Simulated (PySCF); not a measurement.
# C₇H₇N: NMR shifts and electronic excitations in gas and solvents

Aim: compute the NMR shifts and electronic excitations of C₇H₇N (`C=Cc1ccncc1`), and see what a dielectric continuum does where one was used.

Programs: PySCF 2.14.0, with density-fitted response routines of our own. Each step states its level of theory. These are calculated values for one molecule, in the gas phase or a continuum, unless marked as measured. Atoms count from 0, in the outputs and in this text.

**Measured values to compare with.**

From Pretsch, Buehlmann, Badertscher, Structure Determination of Organic Compounds, 4th ed. (2009), for a solution: 1H shift of H10 against TMS 6.61 ppm; 1H shift of H8 against TMS 5.42 ppm; 1H shift of H9 against TMS 5.91 ppm.

The runs below are set against these values where they give the same quantity.

## (1) Starting geometry

15 atoms, charge 0, multiplicity 1; geometry from: GFN2-xTB. The atoms were then displaced at random by about 0.01 Å, so the start is not that level's minimum.

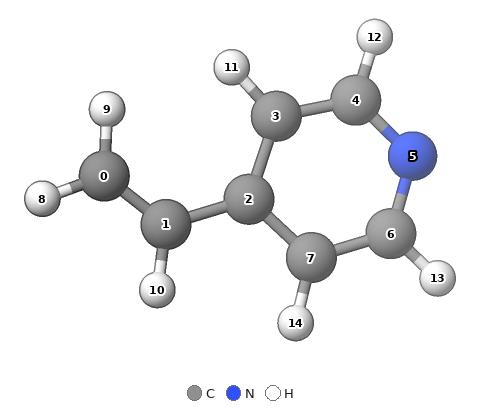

The starting geometry (carbon grey, nitrogen blue, hydrogen white), atoms numbered.

## (2) Relaxing the molecule at PBE0-D3(BJ)/def2-SVP

The job: settings as JSON, then the geometry in Å.

```
{"job": {"xc": "PBE0", "basis": "def2-SVP", "d3": "d3bj", "grid": 1, "shake": 0.01, "kind": "geom"}, "charge": 0, "multiplicity": 1}
C     -2.423650     0.972220     0.056640
C     -1.699010    -0.073870    -0.192630
C     -0.262600    -0.152590    -0.079030
C      0.597730     0.920820     0.322760
C      1.930220     0.725060     0.396380
N      2.534100    -0.406620     0.126210
C      1.790490    -1.430330    -0.247590
C      0.419580    -1.348320    -0.368360
H     -3.515560     0.972910    -0.043820
H     -2.034960     1.936600     0.383570
H     -2.177050    -0.991580    -0.502330
H      0.144790     1.880240     0.575300
H      2.557280     1.550450     0.701560
H      2.292840    -2.344400    -0.460350
H     -0.169530    -2.227970    -0.675530
```

On the command line:

```console
$ OMP_NUM_THREADS=1 python probes_run.py task.json out
```

The driver reads the jobs from task.json and runs them one after another.

Standard output:

```text
step   0  E = -325.06634157  max force = 0.061225
step   1  E = -325.07378487  max force = 0.010304
step   2  E = -325.07386286  max force = 0.003910
step   3  E = -325.07390457  max force = 0.003444
step   4  E = -325.07394215  max force = 0.002035
step   5  E = -325.07396395  max force = 0.001267
step   6  E = -325.07397480  max force = 0.000394
optimisation converged
```

Run time: 58 s. Hardware: 1 thread of INTEL XEON PLATINUM 8581C at 2.10GHz, shared host; peak memory 0.59 GiB.

The steps of the relaxation:

| step | energy from step 0 (eV) | largest force component (eV/Å) |
| --- | --- | --- |
| 0 | 0.0000 | 3.1483 |
| 1 | -0.2025 | 0.5299 |
| 2 | -0.2047 | 0.2011 |
| 3 | -0.2058 | 0.1771 |
| 4 | -0.2068 | 0.1046 |
| 5 | -0.2074 | 0.0652 |
| 6 | -0.2077 | 0.0203 |

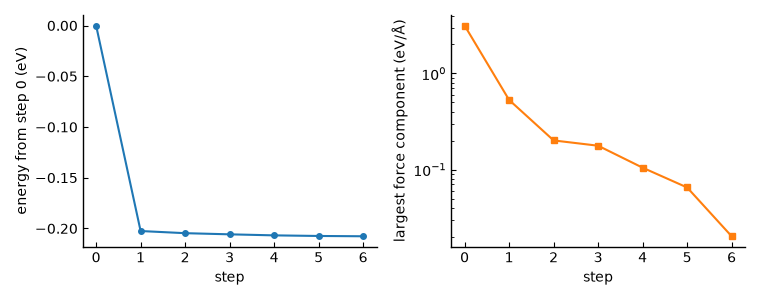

Energy and force, step by step.

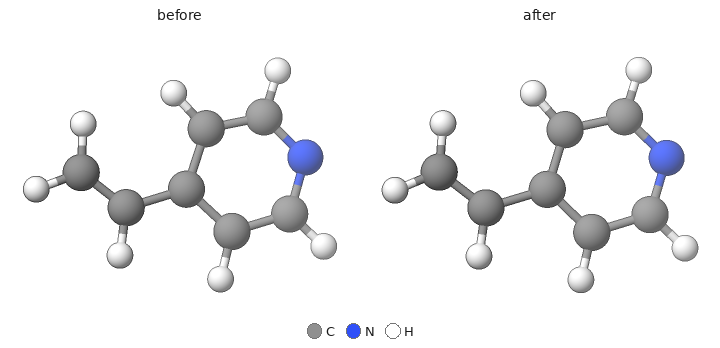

Before and after, at one scale.

Close pairs (by a distance rule), those that changed most:

| bond | before (Å) | after (Å) | change (Å) |
| --- | --- | --- | --- |
| C3–C4 | 1.349 | 1.390 | +0.041 |
| C0–C1 | 1.297 | 1.337 | +0.041 |
| C6–H13 | 1.064 | 1.096 | +0.032 |
| C2–C3 | 1.433 | 1.403 | -0.030 |
| C1–C2 | 1.443 | 1.468 | +0.025 |
| C4–N5 | 1.311 | 1.333 | +0.022 |
| C4–H12 | 1.081 | 1.096 | +0.016 |
| C1–H10 | 1.080 | 1.096 | +0.016 |

The next job starts from the end point, and lists it.

| at the end point | value |
| --- | --- |
| point group (found at 0.08 Å tolerance) | Cs |
| rotational constants (GHz, main isotopes) | 5.461, 1.546, 1.205 |
| dipole moment (D) | 2.44 |

## (3) Nuclear shieldings: PBE0/pcSseg-1 in acetonitrile

The job: settings as JSON, then the geometry in Å.

```
{"job": {"kind": "nmr", "xc": "PBE0", "basis": "pcSseg-1", "solvent": "acetonitrile", "pop": true}, "charge": 0, "multiplicity": 1}
C     -2.407851     1.002081     0.200982
C     -1.653013    -0.072895    -0.050801
C     -0.192398    -0.159642     0.067239
C      0.622319     0.914048     0.455966
C      1.997561     0.727876     0.539547
N      2.611007    -0.424166     0.269968
C      1.845121    -1.445630    -0.100546
C      0.458590    -1.367187    -0.216236
H     -3.493277     0.966720     0.083264
H     -1.981207     1.952661     0.532604
H     -2.145250    -0.995347    -0.378286
H      0.194810     1.890316     0.692823
H      2.641344     1.561785     0.842804
H      2.359300    -2.388350    -0.321158
H     -0.116354    -2.243676    -0.526062
```

With the program's defaults for keys left out, this is: GIAO PBE0/pcSseg-1 NMR shielding, non-relativistic, IEF-PCM acetonitrile.

Standard output:

```text
coarse grid: 13008 points
cycle   1  E = -325.1860809323  dE =  1.258e+00  |g| = 3.262e-01  |ddm| = 3.787e+00
cycle   2  E = -325.1905583809  dE = -4.477e-03  |g| = 3.272e-01  |ddm| = 7.602e-01
cycle   3  E = -325.2145443939  dE = -2.399e-02  |g| = 6.685e-02  |ddm| = 3.204e-01
cycle   4  E = -325.2152888598  dE = -7.445e-04  |g| = 3.029e-02  |ddm| = 6.795e-02
cycle   5  E = -325.2154913713  dE = -2.025e-04  |g| = 8.276e-03  |ddm| = 3.497e-02
cycle   6  E = -325.2155080317  dE = -1.666e-05  |g| = 2.625e-03  |ddm| = 9.654e-03
cycle   7  E = -325.2155097215  dE = -1.690e-06  |g| = 3.853e-04  |ddm| = 2.091e-03
final grid: 127056 points
cycle   8  E = -325.2617150068  dE = -3.784e-05  |g| = 6.534e-03  |ddm| = 4.506e-02
cycle   9  E = -325.2617171405  dE = -2.134e-06  |g| = 6.096e-03  |ddm| = 1.302e-02
cycle  10  E = -325.2617263696  dE = -9.229e-06  |g| = 8.615e-04  |ddm| = 6.066e-03
cycle  11  E = -325.2617265193  dE = -1.497e-07  |g| = 2.633e-04  |ddm| = 9.126e-04
cycle  12  E = -325.2617265335  dE = -1.426e-08  |g| = 6.432e-05  |ddm| = 2.729e-04
cycle  13  E = -325.2617265344  dE = -8.429e-10  |g| = 2.930e-05  |ddm| = 7.833e-05
converged SCF energy = -325.2617265344

GIAO shielding tensors (ppm)
atom      isotropic    diamagn.    paramagn.     s11        s22        s33       span
  0 C       56.237     256.474    -200.237    -61.183     58.139    171.754    232.938
  1 C       41.543     251.021    -209.478    -72.644     54.620    142.652    215.296
  2 C       35.602     259.051    -223.449    -66.345     -4.844    177.996    244.340
  3 C       61.978     254.870    -192.891    -46.575     51.956    180.553    227.129
  4 C       28.851     251.192    -222.341    -81.876     23.793    144.638    226.514
  5 N      -78.520     334.474    -412.994   -371.554   -166.221    302.215    673.768
  6 C       27.354     251.232    -223.879    -84.095     22.159    143.997    228.092
  7 C       54.192     254.234    -200.042    -48.093     48.512    162.158    210.251
  8 H       25.101      27.550      -2.449     23.015     23.922     28.365      5.350
  9 H       24.429      31.911      -7.481     22.370     22.457     28.462      6.093
 10 H       24.355      31.181      -6.826     21.651     23.208     28.206      6.555
 11 H       23.310      33.548     -10.238     19.505     22.737     27.689      8.184
 12 H       22.479      28.770      -6.291     18.503     22.411     26.524      8.021
 13 H       22.476      28.457      -5.981     18.706     22.389     26.332      7.626
 14 H       23.972      32.612      -8.640     21.068     23.037     27.811      6.743
```

It took 21 s on 1 thread of INTEL XEON PLATINUM 8581C at 2.10GHz, shared host; peak memory 0.85 GiB.

Shifts follow as δ = σ(reference) − σ, with reference shieldings (ppm) from runs at the same level and on the same kind of geometry: 1H TMS 31.24, 13C TMS 185.5, 15N NH3 268.5. The references are single molecules in the same continuum, so shifts against H2O, NH3, PH3, H3PO4 or CFCl3 are not on the usual liquid scales and can be off by tens of ppm. Atoms listed in one row are averaged.

| atoms | environment | σ (ppm) | δ (ppm) | measured |
| --- | --- | --- | --- | --- |
| C4, C6 | aromatic CH next to a ring nitrogen | 28.1 | 157.4 | – |
| C2 | substituted aromatic carbon | 35.6 | 149.9 | – |
| C1 | alkene CH | 41.5 | 143.9 | – |
| C0 | terminal =CH2 carbon | 56.2 | 129.2 | – |
| C3, C7 | aromatic CH | 58.1 | 127.4 | – |
| H12, H13 | hydrogen on an aromatic CH next to a ring nitrogen | 22.48 | 8.76 | – |
| H11, H14 | hydrogen on an aromatic CH | 23.64 | 7.60 | – |
| H10 | hydrogen on an alkene CH | 24.36 | 6.88 | 6.61 |
| H9 | hydrogen on a terminal =CH2 carbon | 24.43 | 6.81 | 5.91 |
| H8 | hydrogen on a terminal =CH2 carbon | 25.10 | 6.14 | 5.42 |
| N5 | pyridine-type ring nitrogen | -78.5 | 347.0 | – |

Measured values: solution, not stated per compound (mostly CDCl3 or CCl4); Pretsch, Buehlmann, Badertscher, Structure Determination of Organic Compounds, 4th ed. (2009), against TMS.

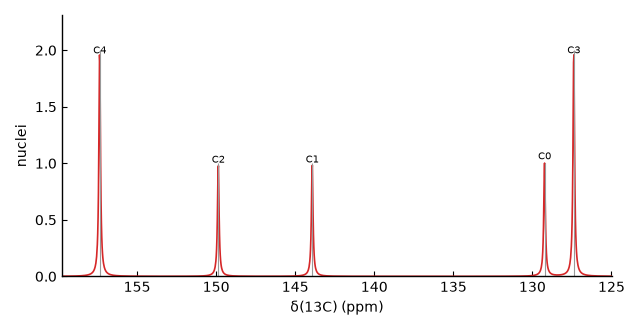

13C lines at the computed shifts, without couplings. Lines are broadened to a width of 0.12 ppm (Lorentzian).

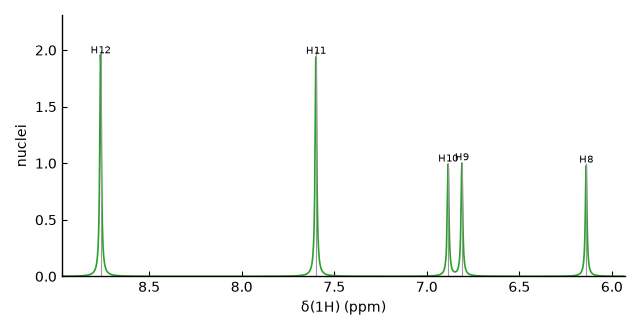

1H lines at the computed shifts, without couplings. Lines are broadened to a width of 0.01 ppm (Lorentzian).

The run also stored atomic charges by several schemes (e):

| atoms | Mulliken | IAO | Hirshfeld | ESP fit |
| --- | --- | --- | --- | --- |
| C0 | -0.13 | -0.29 | -0.08 | -0.36 |
| C1 | -0.15 | -0.15 | -0.05 | -0.40 |
| C2 | -0.16 | 0.02 | 0.01 | 0.77 |
| C3, C7 | -0.15 | -0.18 | -0.05 | -0.77 |
| C4, C6 | 0.15 | -0.02 | 0.01 | 0.58 |
| N5 | -0.46 | -0.32 | -0.20 | -0.83 |

Hirshfeld charges:

C0 -0.08; C1 -0.05; C2 0.01; C3 -0.05; C4 0.01; N5 -0.20; C6 0.01; C7 -0.05; H8 0.06; H9 0.06; H10 0.06; H11 0.06; H12 0.06; H13 0.06; H14 0.06

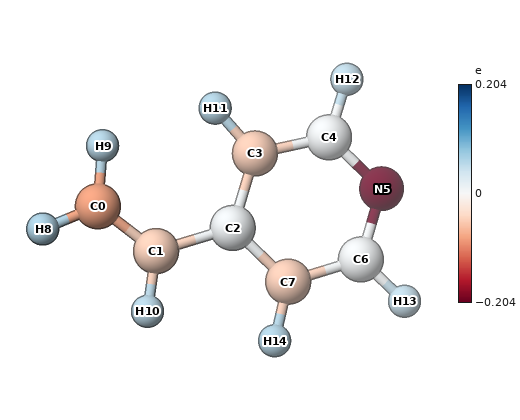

Hirshfeld charges, as colours on the atoms.

Mayer bond orders: C0–C1 1.94, C1–C2 1.09, C2–C3 1.36, C3–C4 1.45, C4–N5 1.45, N5–C6 1.47, C6–C7 1.42, C7–C2 1.35.

Ring of atoms C2, C3, C4, N5, C6, C7: NICS(0) -6.4, NICS(1) -10.6, NICS(1)zz -26.1 ppm (means of both faces).

## (4) Nuclear shieldings: PBE0/pcSseg-1 in chloroform

The job, as its differences from that of step 3:

```diff
@@ -1,2 +1,2 @@
-{"job": {"kind": "nmr", "xc": "PBE0", "basis": "pcSseg-1", "solvent": "acetonitrile", "pop": true}, "charge": 0, "multiplicity": 1}
+{"job": {"kind": "nmr", "xc": "PBE0", "basis": "pcSseg-1", "solvent": "chloroform", "pop": false}, "charge": 0, "multiplicity": 1}
 C     -2.407851     1.002081     0.200982
```

With the program's defaults for keys left out, this is: GIAO PBE0/pcSseg-1 NMR shielding, non-relativistic, IEF-PCM chloroform.

Standard output:

```text
coarse grid: 13008 points
cycle   1  E = -325.1826175954  dE =  1.262e+00  |g| = 3.296e-01  |ddm| = 3.788e+00
cycle   2  E = -325.1863357795  dE = -3.718e-03  |g| = 3.365e-01  |ddm| = 7.855e-01
cycle   3  E = -325.2116914604  dE = -2.536e-02  |g| = 7.019e-02  |ddm| = 3.439e-01
cycle   4  E = -325.2125033940  dE = -8.119e-04  |g| = 3.205e-02  |ddm| = 7.350e-02
cycle   5  E = -325.2127321005  dE = -2.287e-04  |g| = 9.031e-03  |ddm| = 3.918e-02
cycle   6  E = -325.2127523653  dE = -2.026e-05  |g| = 2.773e-03  |ddm| = 1.044e-02
cycle   7  E = -325.2127542231  dE = -1.858e-06  |g| = 4.396e-04  |ddm| = 2.188e-03
final grid: 127056 points
cycle   8  E = -325.2589882935  dE = -3.756e-05  |g| = 6.592e-03  |ddm| = 4.508e-02
cycle   9  E = -325.2589901226  dE = -1.829e-06  |g| = 6.255e-03  |ddm| = 1.340e-02
cycle  10  E = -325.2589998525  dE = -9.730e-06  |g| = 8.806e-04  |ddm| = 6.338e-03
cycle  11  E = -325.2590000094  dE = -1.569e-07  |g| = 2.796e-04  |ddm| = 9.721e-04
cycle  12  E = -325.2590000256  dE = -1.629e-08  |g| = 7.217e-05  |ddm| = 3.031e-04
cycle  13  E = -325.2590000268  dE = -1.111e-09  |g| = 2.988e-05  |ddm| = 8.534e-05
cycle  14  E = -325.2590000270  dE = -2.353e-10  |g| = 4.815e-06  |ddm| = 2.792e-05
converged SCF energy = -325.2590000270

GIAO shielding tensors (ppm)
atom      isotropic    diamagn.    paramagn.     s11        s22        s33       span
  0 C       57.469     256.357    -198.887    -59.612     60.737    171.284    230.896
  1 C       41.281     251.149    -209.868    -73.029     54.820    142.053    215.081
  2 C       36.120     258.911    -222.791    -65.513     -4.140    178.013    243.527
  3 C       62.550     255.167    -192.617    -45.877     53.629    179.898    225.775
  4 C       28.812     251.085    -222.273    -82.182     24.356    144.261    226.444
  5 N      -84.102     333.608    -417.710   -385.801   -168.372    301.868    687.669
  6 C       27.342     251.103    -223.761    -84.380     22.809    143.598    227.978
  7 C       54.657     254.593    -199.936    -47.447     50.228    161.191    208.639
  8 H       25.210      27.617      -2.407     23.123     24.003     28.503      5.379
  9 H       24.534      32.044      -7.510     22.462     22.575     28.564      6.102
 10 H       24.438      31.255      -6.817     21.786     23.222     28.306      6.520
 11 H       23.446      33.726     -10.280     19.676     22.821     27.839      8.163
 12 H       22.490      28.769      -6.279     18.552     22.316     26.601      8.049
 13 H       22.488      28.453      -5.964     18.758     22.299     26.408      7.650
 14 H       24.111      32.753      -8.642     21.256     23.115     27.963      6.707
```

Wall time 20 s (1 thread of INTEL XEON PLATINUM 8581C at 2.10GHz, shared host); peak memory 0.88 GiB.

Key values: δ C4 157.1, C2 149.0, C1 143.9, C0 127.7, H12 8.76, H11 7.47 ppm (means over like atoms).

## (5) Nuclear shieldings: PBE0/pcSseg-1 in tetrahydrofuran

The job, as its differences from that of step 4:

```diff
@@ -1,2 +1,2 @@
-{"job": {"kind": "nmr", "xc": "PBE0", "basis": "pcSseg-1", "solvent": "chloroform", "pop": false}, "charge": 0, "multiplicity": 1}
+{"job": {"kind": "nmr", "xc": "PBE0", "basis": "pcSseg-1", "solvent": "tetrahydrofuran", "pop": false}, "charge": 0, "multiplicity": 1}
 C     -2.407851     1.002081     0.200982
```

Level: GIAO PBE0/pcSseg-1 NMR shielding, non-relativistic, IEF-PCM tetrahydrofuran.

Standard output:

```text
coarse grid: 13008 points
cycle   1  E = -325.1839911859  dE =  1.260e+00  |g| = 3.282e-01  |ddm| = 3.788e+00
cycle   2  E = -325.1880161087  dE = -4.025e-03  |g| = 3.327e-01  |ddm| = 7.743e-01
cycle   3  E = -325.2128032385  dE = -2.479e-02  |g| = 6.872e-02  |ddm| = 3.340e-01
cycle   4  E = -325.2135844597  dE = -7.812e-04  |g| = 3.131e-02  |ddm| = 7.107e-02
cycle   5  E = -325.2138017681  dE = -2.173e-04  |g| = 8.707e-03  |ddm| = 3.738e-02
cycle   6  E = -325.2138204477  dE = -1.868e-05  |g| = 2.712e-03  |ddm| = 1.010e-02
cycle   7  E = -325.2138222362  dE = -1.789e-06  |g| = 4.143e-04  |ddm| = 2.144e-03
final grid: 127056 points
cycle   8  E = -325.2600452107  dE = -3.767e-05  |g| = 6.568e-03  |ddm| = 4.507e-02
cycle   9  E = -325.2600471670  dE = -1.956e-06  |g| = 6.189e-03  |ddm| = 1.325e-02
cycle  10  E = -325.2600566910  dE = -9.524e-06  |g| = 8.702e-04  |ddm| = 6.227e-03
cycle  11  E = -325.2600568438  dE = -1.528e-07  |g| = 2.730e-04  |ddm| = 9.451e-04
cycle  12  E = -325.2600568592  dE = -1.542e-08  |g| = 6.873e-05  |ddm| = 2.899e-04
cycle  13  E = -325.2600568602  dE = -9.869e-10  |g| = 2.974e-05  |ddm| = 8.233e-05
converged SCF energy = -325.2600568602

GIAO shielding tensors (ppm)
atom      isotropic    diamagn.    paramagn.     s11        s22        s33       span
  0 C       56.997     256.403    -199.405    -60.215     59.740    171.467    231.682
  1 C       41.383     251.102    -209.719    -72.881     54.744    142.284    215.165
  2 C       35.920     258.964    -223.044    -65.838     -4.413    178.012    243.849
  3 C       62.332     255.055    -192.723    -46.149     52.993    180.152    226.301
  4 C       28.826     251.126    -222.300    -82.065     24.132    144.411    226.476
  5 N      -81.910     333.944    -415.854   -380.203   -167.539    302.011    682.214
  6 C       27.346     251.153    -223.807    -84.270     22.550    143.757    228.027
  7 C       54.482     254.458    -199.976    -47.698     49.576    161.567    209.264
  8 H       25.167      27.591      -2.423     23.081     23.971     28.449      5.368
  9 H       24.494      31.993      -7.499     22.427     22.529     28.525      6.098
 10 H       24.406      31.227      -6.821     21.734     23.217     28.268      6.533
 11 H       23.394      33.658     -10.264     19.611     22.789     27.782      8.171
 12 H       22.486      28.769      -6.283     18.533     22.353     26.571      8.038
 13 H       22.483      28.454      -5.970     18.738     22.334     26.378      7.641
 14 H       24.058      32.699      -8.641     21.184     23.085     27.905      6.721
```

It took 20 s on 1 thread of INTEL XEON PLATINUM 8581C at 2.10GHz, shared host; peak memory 0.85 GiB.

Key values: δ C4 157.2, C2 149.4, C1 143.9, C0 128.3, H12 8.76, H11 7.52 ppm (means over like atoms).

## (6) NMR shieldings: WP04/pcSseg-1 in chloroform

The job, as its differences from that of step 5:

```diff
@@ -1,2 +1,2 @@
-{"job": {"kind": "nmr", "xc": "PBE0", "basis": "pcSseg-1", "solvent": "tetrahydrofuran", "pop": false}, "charge": 0, "multiplicity": 1}
+{"job": {"kind": "nmr", "xc": "WP04", "basis": "pcSseg-1", "solvent": "chloroform", "pop": false}, "charge": 0, "multiplicity": 1}
 C     -2.407851     1.002081     0.200982
```

Method: GIAO WP04/pcSseg-1 NMR shielding, non-relativistic, IEF-PCM chloroform.

Standard output:

```text
coarse grid: 13008 points
cycle   1  E = -333.4035026090  dE =  1.078e+00  |g| = 5.933e-01  |ddm| = 3.895e+00
cycle   2  E = -333.3723619963  dE =  3.114e-02  |g| = 7.108e-01  |ddm| = 1.387e+00
cycle   3  E = -333.4886482986  dE = -1.163e-01  |g| = 1.734e-01  |ddm| = 7.855e-01
cycle   4  E = -333.4948808544  dE = -6.233e-03  |g| = 4.061e-02  |ddm| = 1.568e-01
cycle   5  E = -333.4952077728  dE = -3.269e-04  |g| = 1.918e-02  |ddm| = 5.530e-02
cycle   6  E = -333.4953035123  dE = -9.574e-05  |g| = 5.081e-03  |ddm| = 1.930e-02
cycle   7  E = -333.4953093283  dE = -5.816e-06  |g| = 1.482e-03  |ddm| = 4.201e-03
final grid: 127056 points
cycle   8  E = -333.5660786249  dE = -5.829e-05  |g| = 7.498e-03  |ddm| = 5.899e-02
cycle   9  E = -333.5660720205  dE =  6.604e-06  |g| = 9.185e-03  |ddm| = 1.474e-02
cycle  10  E = -333.5660922007  dE = -2.018e-05  |g| = 2.221e-03  |ddm| = 7.934e-03
cycle  11  E = -333.5660935013  dE = -1.301e-06  |g| = 3.016e-04  |ddm| = 1.990e-03
cycle  12  E = -333.5660935146  dE = -1.331e-08  |g| = 2.065e-04  |ddm| = 4.373e-04
cycle  13  E = -333.5660935262  dE = -1.155e-08  |g| = 3.546e-05  |ddm| = 1.948e-04
cycle  14  E = -333.5660935264  dE = -2.028e-10  |g| = 2.088e-05  |ddm| = 3.923e-05
converged SCF energy = -333.5660935264

GIAO shielding tensors (ppm)
atom      isotropic    diamagn.    paramagn.     s11        s22        s33       span
  0 C       47.266     257.026    -209.759    -67.871     51.343    158.328    226.199
  1 C       31.324     252.374    -221.050    -82.074     44.400    131.645    213.719
  2 C       23.188     258.507    -235.319    -75.677    -18.074    163.314    238.991
  3 C       50.130     256.394    -206.264    -57.166     41.073    166.482    223.647
  4 C       17.156     252.458    -235.302    -94.580     14.254    131.793    226.373
  5 N      -92.684     332.020    -424.704   -384.190   -177.086    283.223    667.413
  6 C       15.913     252.286    -236.372    -96.421     12.813    131.348    227.769
  7 C       43.466     255.675    -212.209    -58.419     38.263    150.554    208.972
  8 H       25.859      27.602      -1.743     23.929     24.686     28.962      5.033
  9 H       25.256      33.038      -7.783     23.207     23.387     29.173      5.966
 10 H       25.099      32.108      -7.008     22.506     23.873     28.919      6.414
 11 H       24.109      34.953     -10.845     20.422     23.360     28.544      8.122
 12 H       23.130      29.124      -5.994     19.418     22.829     27.144      7.726
 13 H       23.120      28.666      -5.545     19.577     22.812     26.972      7.395
 14 H       24.687      33.650      -8.964     21.799     23.660     28.601      6.803
```

It took 21 s on 1 thread of INTEL XEON PLATINUM 8581C at 2.10GHz, shared host; peak memory 0.88 GiB.

This run: δ C4 156.6, C2 149.9, C1 141.8, C3 126.3, H12 8.42, H11 7.15 ppm (means over like atoms).

[end of part 1 of 2]

Hardware used for the timed runs behind this: one thread of Intel Xeon Platinum 8581C. The machines were shared with other jobs.
